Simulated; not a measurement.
## AlCo (Pm-3m): energy less the reference against strain, fitted and tested on a withheld row

System: AlCo (Pm-3m), 1 Al and 1 Co in the cell. From the study “AlCo (Pm-3m) under biaxial strain in the (001) plane”.

Method: DFT PBEsol, scalar-relativistic, plane waves, PAW; PAW set soft_1. Settings shared by all rows: cutoff 420 eV. The runs are without spin polarisation, although Co often carries a moment. The PAW files were made for PBE; the program adapts parts of them to the functional of the run, but their partial waves stay those of PBE, an approximation that was not tested in this session. Only the zone centre was solved, so an instability at another wavevector cannot show here.

Stress is positive in compression; energies are extrapolated to zero smearing, and E0 is that at rest; the edges not held and the atoms are relaxed in each cell; all runs use 16×16×16 k points and Methfessel-Paxton smearing of 0.2 eV.

Results; the value marked ? is withheld:

```csv
strain (%),energy less the reference (meV/atom)
-4,34.74
-3,19.68
-2,8.96
-1,2.30
0,0.00
1,?
2,9.53
3,21.10
4,36.90
```

What energy less the reference should the row at strain = 1 % hold? Fit a suitable law to the other rows.

**Law.** Counted from rest, the energy starts with the square of the strain, and a cubic term holds the first anharmonic part. In symbols, E = c2 x² + c3 x³, x in %, with energy less the reference in meV/atom.

**Fit.** Least squares on 7 rows gives c2 = 2.2483 and c3 = 0.018518.

```csv
strain (%),computed,fit,computed − fit
-4,34.74,34.788,-0.048
-3,19.68,19.735,-0.055
-2,8.96,8.845,0.115
-1,2.30,2.230,0.070
2,9.53,9.141,0.389
3,21.10,20.735,0.365
4,36.90,37.158,-0.258
```

The cubic term is positive, so stretching costs more than compression of the same size.

**Prediction.** At strain = 1 % the law predicts 2.267 meV/atom. The computed value is 2.41 meV/atom, 0.143 above the prediction. The row lies between fitted rows, so this is an interpolation. The miss is smaller than the rms residual of the fit, 0.231.

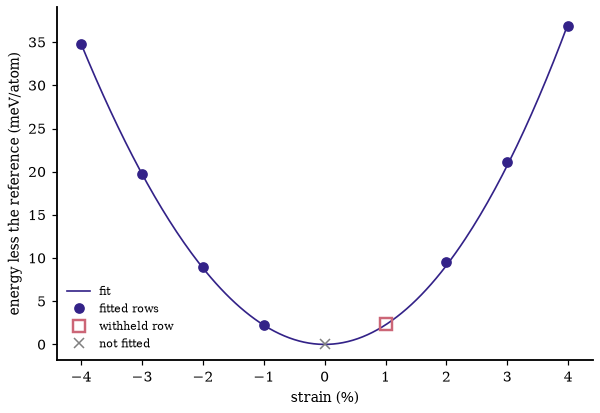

The rows, the fitted law and the withheld row.

Wall times in the study that this comes from, which may hold more runs than are used here (PBEsol, AlCo, 2 atoms, cutoff 420 eV), all on 4 threads of Arm Neoverse V2, shared host:

| run | k-mesh | runs | wall time |
| --- | --- | --- | --- |
| cell relaxation | 14×14×14 | 1 | 2.4 s |
| cell relaxation | 16×16×16 | 9 | 2.7 to 11 s each |
| DFPT phonons | 16×16×16 | 9 | 7.2 to 21 s each |

[Logs are printed without paths, hosts, clocks, repeated set-up lines and the standing remarks that a program may print on its own settings, such as how far it seeks lower states.]

[Hosts, paths, dates, database ids (printed as entryN), source tags and the programs' standing remarks are cut or masked in the printed files.]
